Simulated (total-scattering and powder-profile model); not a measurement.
# Thermal motion in the pair distribution function of CdMo₆S₈

CdMo₆S₈ (space group R3̄, No. 148), with a = 9.488 Å and c = 10.870 Å (computed by DFT). G(r) was computed for X-rays from the same positions with three strengths of thermal motion, and cut at Q = 24 Å⁻¹, which leaves small ripples.

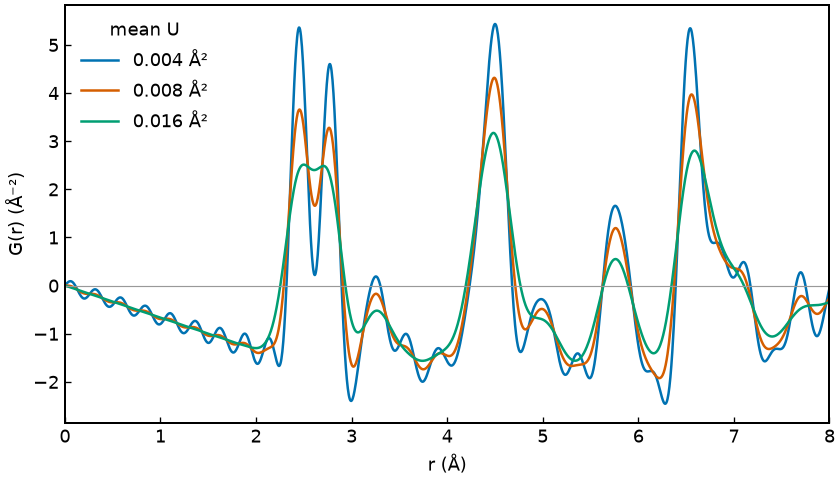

The highest peak shown, at 4.50 Å, sinks from 5.4 to 3.2 Å⁻² as the mean square displacement of the atoms (along one direction) goes from 0.004 to 0.016 Å². A pair's distance spreads by the displacements of both atoms, so its peak has the variance Uᵢ + Uⱼ; the number of pairs, and with it the area, stays. The model lets near neighbours move partly together, which keeps the first peaks sharper than the far ones. The run says nothing on whether this crystal structure is the stable one.
